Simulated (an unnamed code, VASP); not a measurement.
## Cross-check of FeO (Wuestite) between VASP and the unnamed code

One calculation is typed for both programs; each brings its own data sets and cutoff. How far apart do they land? The cell comes out of the VASP series on this material, whose earlier steps may have relaxed, scaled or displaced it; both programs get it as it stands.

Program: the unnamed code. Level of theory: plane waves, with VASP 6.6.1 beside it; single point at r2SCAN and band structure at r2SCAN. Results are calculated unless marked as measured.

In doubt: warnings of the run leave room for a lower electronic state, so energies may not be the lowest and differences between runs may mislead; on Fe and Co compounds r2SCAN can change the orbital order between nearby geometries, unless the shell is half filled, which bears on forces and vibrations.

## Step 1: Set-up

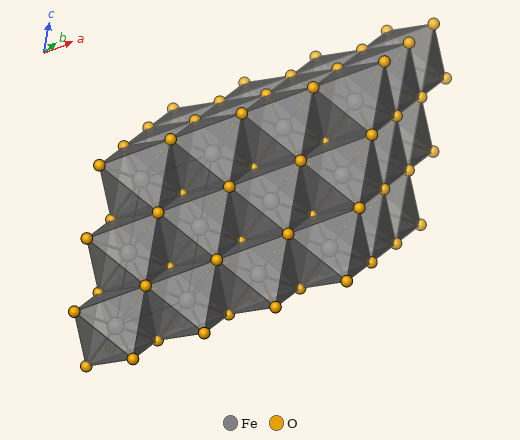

Start, viewed slightly off an axis; iron grey, oxygen orange. 3×2×1 cells are drawn. Some periodic images of atoms are drawn too.

As a file:

```cif
data_structure
_symmetry_space_group_name_H-M 'P 1'
_symmetry_Int_Tables_number 1
_cell_length_a 3.0699
_cell_length_b 3.0699
_cell_length_c 6.1397
_cell_angle_alpha 59.307
_cell_angle_beta 59.307
_cell_angle_gamma 59.307
_cell_volume 40.27
loop_
_atom_site_label
_atom_site_type_symbol
_atom_site_fract_x
_atom_site_fract_y
_atom_site_fract_z
_atom_site_occupancy
Fe1 Fe 0.00000 0.00000 0.00000 1
Fe2 Fe 0.00000 0.00000 0.50000 1
O3 O 0.50000 0.50000 0.25000 1
O4 O 0.50000 0.50000 0.75000 1
```

## Step 2: unnamed code: single point, r2SCAN

The unnamed code runs on its default PAW (the set named soft_2) files.

A single point gives forces, pressure and levels at one fixed geometry, so differences don't come from the geometry; what else differs is listed under the comparison.

Input file input.yaml:

```yaml
crystal:
  lattice:
    - [1.5188209023, 0.8768916568, 2.5195772846]
    - [-1.5188209023, 0.8768916568, 2.5195772846]
    - [0.0, -3.507566627, 5.0391545692]
  atoms:
    - { symbol: Fe, position: [0.0, 0.0, 0.0], spin: 3.0 }
    - { symbol: Fe, position: [0.0, 0.0, 0.5], spin: -3.0 }
    - { symbol: O, position: [0.5, 0.5, 0.25] }
    - { symbol: O, position: [0.5, 0.5, 0.75] }
hamiltonian:
  xc: r2scan
  pseudopotentials: { kind: paw }
magnetization:
  spin_polarized: true
kpoints:
  mp_grid: { grid: [9, 9, 5] }
scf:
  occupations: { method: gaussian, width: 0.05 }
  n_extra_bands: 10
output:
  forces: true
  stress: true
  eigenvalues: true
```

Run with:

```bash
$ dft run input.yaml --threads 2 --pin off --max-ram 4608MiB --backend cpu --events-out ev --progress --plain --runs-dir out
```

Numbers of over 12 decimals in the logs are rounded to 6 here.

What it wrote:

```text
scf.n_extra_bands = 10 over 22 filled bands (N_el = 44.0): the run solves 32 bands
Engine: dft, x86_64-unknown-linux-gnu
Pseudopotentials: kind: paw
Pseudopotential: Fe, paw, valence charge 16, recommended cutoff 500 eV (meta_gga), Fe.paw
Pseudopotential: O, paw, valence charge 6, recommended cutoff 500 eV (meta_gga), O.paw
Functional definition: r2SCAN
  parameter k0 = 0.174
  parameter k1 = 0.065
  parameter a1 = 4.9479
  exchange = r2scan_x(k0 = k0, k1 = k1, a1 = a1)
  correlation = r2scan_c
Crystal: 4 atoms, lattice volume = 40.268 Å³
Basis set: ecut = 500 eV, 1037 PW (Γ), exchange–correlation on 96×96×180 points (64 copies of the dense FFT grid, shifted against one another)
Bands: 32, of which v1, the nominal top of the filled ones, is band 22 counted from 1 (21 counted from 0)
Symmetry: 4 space group operations
Space group: C2/m (ITA 12), of the structure as read, at distance tolerance 3.4e-5 Å
Magnetic group: BNS 12.63 (UNI 70), of the structure as read, at distance tolerance 3.4e-5 Å
k-points: 115 of 405
Non-local potential: Fe, projectors of the file, l = 0: 3, l = 1: 2, l = 2: 3, l = 3: 1
Non-local potential: O, projectors of the file, l = 0: 2, l = 1: 2, l = 2: 1
PAW form: soft (Blöchl's): semilocal exchange-correlation on the pseudo side does not see the compensation charge
PAW frozen core: Fe, regenerated for the run's functional (the file was generated under x = pbe(κ = 0.804, μ = 0.219515), c = pbe(β = 0.066725))
PAW frozen core: O, regenerated for the run's functional (the file was generated under x = pbe(κ = 0.804, μ = 0.219515), c = pbe(β = 0.066725))
PAW one-centre angular grid: Fe, 590 points (default); XC on 160 Gauss nodes
PAW one-centre angular grid: O, 302 points (default); XC on 160 Gauss nodes
Initial density: superposition of atomic densities (chi_scale 0.1, normalization cell, long waves kept (reshape's long-wave potential 0.00 eV rms))
Starting moments: Σ|m| = 6 μB on 2 of 4 sites
Starting magnetic order: antiferromagnet; a translation exchanges its spin sublattices: spin-degenerate at every k-point
Initial wavefunctions: pseudopotential atomic-orbital guess
Functional: x = r2scan, c = r2scan; τ floored in thin density (d = 2e-4 eV/Å³)
the translation (0, 0, 0.5) carries every atom to within crystal.symmetry.tolerance of an atom of its element with the starting moment reversed, but both spin channels are solved: the dense FFT box has an odd point count along it
SCF iter   1: F=—  HF=-10106.690834 eV  |F-HF|=—  |Δ(HF+E_count)|=         —  Δρ=1.09e-1 (↑1.09e-1 ↓1.09e-1)  dr2=7.26e0  dr2_τ=1.52e-2  dr2_m=2.25e0  M=0.000 μB ∫|m|=6.865 μB  β_m=0.30  ethr=3.10e-3  ⟨swp⟩=5.4  Hψ=27374  notcnv=0  defer=47
Mixer restart at iter 1: flushing history
preconditioner: auto → Kerker (q_TF=auto, 2.769 Å⁻¹)  [metal: Δε(μ)=0.000 eV  Ē_g=12.307 eV  σ=0.050 eV  W_gap=0.00  n_scr=16 (ndim 8)  ℏωp=31.0 eV  f_vac=0.000  D(μ)=7.14/eV (n_scr^D=128)]
spin=Collinear: Kerker preconditioning applied to the charge; magnetization (m = ρ↑ − ρ↓) channel mixes plain (no charge-response kernel on spin).
SCF iter   2: F=—  HF=-10107.264139 eV  |F-HF|=—  |Δ(HF+E_count)|=   5.73e-1  Δρ=7.08e-2 (↑7.08e-2 ↓7.08e-2)  dr2=1.56e0  dr2_τ=5.42e-2  dr2_m=1.41e0  M=0.000 μB ∫|m|=7.111 μB  β_m=0.30  ethr=3.10e-3  ⟨swp⟩=4.0  Hψ=16311  notcnv=0  defer=1154  κ⁻¹=1.0e0(r=1)
SCF iter   3: F=—  HF=-10108.041909 eV  |F-HF|=—  |Δ(HF+E_count)|=   7.78e-1  Δρ=3.87e-2 (↑3.87e-2 ↓3.87e-2)  dr2=2.56e-1  dr2_τ=1.52e-2  dr2_m=4.56e-1  M=0.001 μB ∫|m|=7.292 μB  β_m=0.30  ethr=3.10e-3  ⟨swp⟩=3.3  Hψ=13345  notcnv=0  defer=1144  κ⁻¹=3.9e-2(r=2)
SCF iter   4: F=—  HF=-10108.531443 eV  |F-HF|=—  |Δ(HF+E_count)|=         —  Δρ=2.48e-2 (↑2.48e-2 ↓2.47e-2)  dr2=1.37e-1  dr2_τ=3.77e-3  dr2_m=1.14e-1  M=0.002 μB ∫|m|=7.401 μB  β_m=1.00  ethr=5.81e-4  ⟨swp⟩=3.5  Hψ=14719  notcnv=0  defer=1120
Mixer restart at iter 4: flushing history
SCF iter   5: F=—  HF=-10108.447163 eV  |F-HF|=—  |Δ(HF+E_count)|=   8.43e-2  Δρ=5.48e-3 (↑5.48e-3 ↓5.43e-3)  dr2=1.52e-2  dr2_τ=3.34e-4  dr2_m=2.97e-3  M=-0.000 μB ∫|m|=7.429 μB  β_m=0.30  ethr=1.14e-4  ⟨swp⟩=3.0  Hψ=14953  notcnv=0  defer=1115
SCF iter   6: F=—  HF=-10108.451201 eV  |F-HF|=—  |Δ(HF+E_count)|=   4.04e-3  Δρ=4.87e-3 (↑4.87e-3 ↓4.85e-3)  dr2=1.18e-2  dr2_τ=1.64e-4  dr2_m=2.65e-3  M=0.000 μB ∫|m|=7.429 μB  β_m=0.30  ethr=3.46e-5  ⟨swp⟩=1.2  Hψ=8786  notcnv=0  defer=1071  κ⁻¹=1.0e0(r=1)
SCF iter   7: F=—  HF=-10108.459303 eV  |F-HF|=—  |Δ(HF+E_count)|=   8.10e-3  Δρ=3.17e-3 (↑3.17e-3 ↓3.17e-3)  dr2=3.40e-3  dr2_τ=7.72e-5  dr2_m=1.68e-3  M=-0.000 μB ∫|m|=7.428 μB  β_m=0.30  ethr=2.67e-5  ⟨swp⟩=2.0  Hψ=13374  notcnv=0  defer=1083  κ⁻¹=5.7e-2(r=2)
SCF iter   8: F=—  HF=-10108.464279 eV  |F-HF|=—  |Δ(HF+E_count)|=   4.98e-3  Δρ=2.72e-3 (↑2.71e-3 ↓2.72e-3)  dr2=1.91e-3  dr2_τ=6.12e-5  dr2_m=1.36e-3  M=-0.000 μB ∫|m|=7.424 μB  β_m=0.30  ethr=7.74e-6  ⟨swp⟩=2.0  Hψ=13403  notcnv=0  defer=1083  κ⁻¹=1.6e-2(r=3)
[...]
SCF 1 converged in 19 iterations: F = -10108.472438 eV  dr2 = 2.87e-8
  greatest PAW one-centre occupation: 1.008 electrons in one spin orbital (limit 2), on the Fe atom at site 1 (counted from 0), in its partial waves of l = 1
[...]
greatest PAW one-centre occupation: 1.008 electrons in one spin orbital (limit 2), on the Fe atom at site 0 (counted from 0), in its partial waves of l = 1
the translation (0, 0, 0.5) carries every atom to within crystal.symmetry.tolerance of an atom of its element with the starting moment reversed, but both spin channels are solved: the run starts from a saved state that isn't shown to keep it, or this solve from the single point that its walk made first
iter 1 solved again at ethr=5.50e-12 eV; its pass at ethr=3.10e-3 eV (dr2=2.42e-9 eV) is discarded
SCF iter   1: F=-10108.538252 eV  HF=-10108.538252 eV  |F-HF|=1.63e-9  |Δ(HF+E_count)|=         —  Δρ=2.22e-6 (↑2.13e-6 ↓2.22e-6)  dr2=2.42e-9  dr2_τ=8.52e-11  dr2_m=5.95e-10  M=0.000 μB ∫|m|=7.413 μB  β_m=0.30  ethr=5.50e-12  ⟨swp⟩=1.9  Hψ=46417  notcnv=0
preconditioner: auto → none  [insulator: Δε(μ)=0.341 eV  Ē_g=13.191 eV  σ=0.050 eV  W_gap=1.00  n_scr=16 (ndim 8)  ℏωp=31.0 eV  f_vac=0.000  D(μ)=0.00/eV (n_scr^D=0)  ε∞_Penn≈6.5]
SCF iter   2: F=-10108.538252 eV  HF=-10108.538252 eV  |F-HF|=4.53e-10  |Δ(HF+E_count)|=  4.86e-10  Δρ=1.47e-6 (↑1.38e-6 ↓1.47e-6)  dr2=2.77e-10  dr2_τ=2.66e-11  dr2_m=5.43e-10  M=-0.000 μB ∫|m|=7.413 μB  ethr=5.49e-12  ⟨swp⟩=5.0  Hψ=38417  notcnv=0
SCF 3 converged in 2 iterations: F = -10108.538252 eV  dr2 = 2.77e-10
the translation (0, 0, 0.5) carries every atom to within crystal.symmetry.tolerance of an atom of its element with the starting moment reversed, but both spin channels are solved: the run starts from a saved state that isn't shown to keep it, or this solve from the single point that its walk made first
iter 1 solved again at ethr=1.00e-12 eV; its pass at ethr=2.27e-6 eV (dr2=2.77e-10 eV) is discarded
SCF iter   1: F=-10108.538252 eV  HF=-10108.538252 eV  |F-HF|=4.55e-10  |Δ(HF+E_count)|=         —  Δρ=1.47e-6 (↑1.38e-6 ↓1.47e-6)  dr2=2.77e-10  dr2_τ=2.66e-11  dr2_m=5.44e-10  M=-0.000 μB ∫|m|=7.413 μB  ethr=1.00e-12  ⟨swp⟩=1.0  Hψ=58248  notcnv=0
SCF iter   2: F=-10108.514007 eV  HF=-10108.518147 eV  |F-HF|=4.14e-3  |Δ(HF+E_count)|=   2.01e-2  Δρ=5.53e-3 (↑5.53e-3 ↓5.53e-3)  dr2=1.13e-2  dr2_τ=8.34e-4  dr2_m=2.50e-3  M=0.000 μB ∫|m|=7.389 μB  ethr=2.27e-6  ⟨swp⟩=1.9  Hψ=73842  notcnv=0
SCF iter   3: F=-10108.519885 eV  HF=-10108.520051 eV  |F-HF|=1.67e-4  |Δ(HF+E_count)|=   1.90e-3  Δρ=8.06e-4 (↑7.57e-4 ↓8.06e-4)  dr2=2.63e-4  dr2_τ=7.68e-6  dr2_m=4.29e-5  M=0.000 μB ∫|m|=7.389 μB  ethr=3.06e-6  ⟨swp⟩=1.1  Hψ=38680  notcnv=0
SCF iter   4: F=-10108.520247 eV  HF=-10108.520251 eV  |F-HF|=4.23e-6  |Δ(HF+E_count)|=   2.00e-4  Δρ=1.66e-4 (↑1.60e-4 ↓1.66e-4)  dr2=1.07e-5  dr2_τ=3.00e-7  dr2_m=4.08e-6  M=0.000 μB ∫|m|=7.389 μB  ethr=1.19e-6  ⟨swp⟩=1.1  Hψ=37647  notcnv=0
an SCF along what the orbitals of the run's state read of its open shells (or to have them read: on a GPU, or by another smearing), with 2 of the crystal's symmetry operations given up (203 k-points in place of 115), reached no lower state that the run goes on to. This is no proof of a minimum
WARN: an SCF from ferromagnetic starting moments (-3.61, -3.61, 0.00, 0.00 Bohr magnetons, atom by atom) was not made, by what the run has read of turns of its moments that order reads lower: the deck asks for what bars it, or types moments that do (magnetization.spin_polarized, in the input reference, names some of the keys), or the run goes by scf.lower_state_search: light, the default, which as a rule tries one only behind a close that has lost an order of both signs, or on which an open d or half-filled 4f shell of a PAW file has lost a moment that was set nearer to Hund's than to what is left; [rest of the remark cut]
SCF converged after 2 iterations
Stability not told: the lowest value that the SCF's own minimisation read on its close, 1.5e-1 (residual 1.1e-2), is positive but too near zero to vouch for directions that it does not look along: no lower mode is shown, and none is ruled out
Magnetization: -0.0000 μB (22.0000 up, 22.0000 down)
Absolute magnetization: 7.4139 μB (∫|ρ↑−ρ↓|, with the PAW one-centre terms)
Spin contamination: 3.8786 ħ² per cell (⟨S²⟩ above its minimum at these occupations)
Per-site moments (μB) at R_I (Å): [(3.414975, 0.890735), (-3.414976, 0.890735), (1.610984771932594e-7, 0.890735), (1.610984773886936e-7, 0.890735)]
Free energy (F): -10108.538252 eV
Harris-Foulkes:  -10108.538252 eV  (|F-HF|=4.53e-10)
Internal energy: -10108.538252 eV  (E = F + TS)
E sigma→0 (E₀):  -10108.538252 eV
Fermi energy:    14.798735 eV
--- Per-component energies (eV) ---
  E_band       = -584.577190
  E_kinetic    = 1032.513928
  E_local      = -5228.706229  (includes V_loc(G=0)·N_el)
  E_nonlocal   = 567.059490
  E_hartree    = 2138.716039
  E_xc         = -366.350570
  E_vxc        = -535.756494  (∫ρ·V_xc dr)
  E_paw        = -3089.392123  (= ΣΔE_a)
  E_vpaw       = -733.301296  (= ΣTr[D̂ρ^β])
  E_aug_tail   = 0.002908  (compensation charges beyond the density's cutoff)
  E_vtau       = 36.179283  (kinetic-family band-sum trace: ∫τ·v_τ [+ j·A + Jᵃ·Aᵃ] dr)
  E_ewald      = -5161.738863
  E_core_change = -0.642832  (= ΣΔE_core)
  E_smearing   = -0.000000  (= −TS)
  E_closure    = -0.000000  (closes the sum)
  Σ components = -10108.538252   (vs F -10108.538252, Δ=0.00e0)
--- Forces (eV/Å), atoms counted from 1 ---
  atom   1  Fe     0.00000000     0.00000000     0.00000000
  atom   2  Fe     0.00000000     0.00000000     0.00000000
  atom   3  O      0.00000775    -0.00000357    -0.00001052
  atom   4  O     -0.00000775     0.00000357     0.00001052
  max |Σ_I F_I| component: 0.00e0 eV/Å
--- Stress (GPa, compression-positive) ---
       -7.665637      -2.754837      -0.932909
       -2.753894      -0.176002      -3.158210
       -0.933129      -3.158636      -5.521595
  P = ⅓ Tr σ = -4.4544 GPa (-44.544 kbar)
--- Band table (eV; the first three rows and the last of 406) ---
  k-point 0 ↑: bands = [... 18 lower, 11.4212, 11.9838, 12.0329, 14.2842, 15.0395, 15.2436, 15.3796, 17.2383, ... 6 higher]
  k-point 1 ↑: bands = [... 18 lower, 11.4659, 12.3314, 12.3630, 14.2448, 15.0179, 15.2635, 15.9163, 17.1537, ... 6 higher]
  k-point 2 ↑: bands = [... 18 lower, 11.5065, 12.7585, 12.7718, 14.1696, 14.9685, 15.1148, 16.9977, 17.0155, ... 6 higher]
  k-point 202 ↓: bands = [... 18 lower, 12.0112, 12.2705, 12.4852, 14.4266, 15.4941, 15.9376, 17.0960, 17.4823, ... 6 higher]
```

Wall time 2.7 min (2 threads of Intel Xeon 6975P-C (Granite Rapids), shared host); peak memory 1.9 GiB; 5.1 min of CPU time.

The run ends at a pressure of -4.45 GPa.

(Part 1 of 3 ends here.)

[Lines on the potential files, build, host, timing and source positions are cut from VASP's logs without a mark.]

[Logs are printed without paths, hosts, clocks, repeated set-up lines and the standing remarks that a program may print on its own settings, such as how far it seeks lower states.]

[Hosts, paths, dates, database ids (printed as entryN), source tags and the programs' standing remarks are cut or masked in the printed files.]
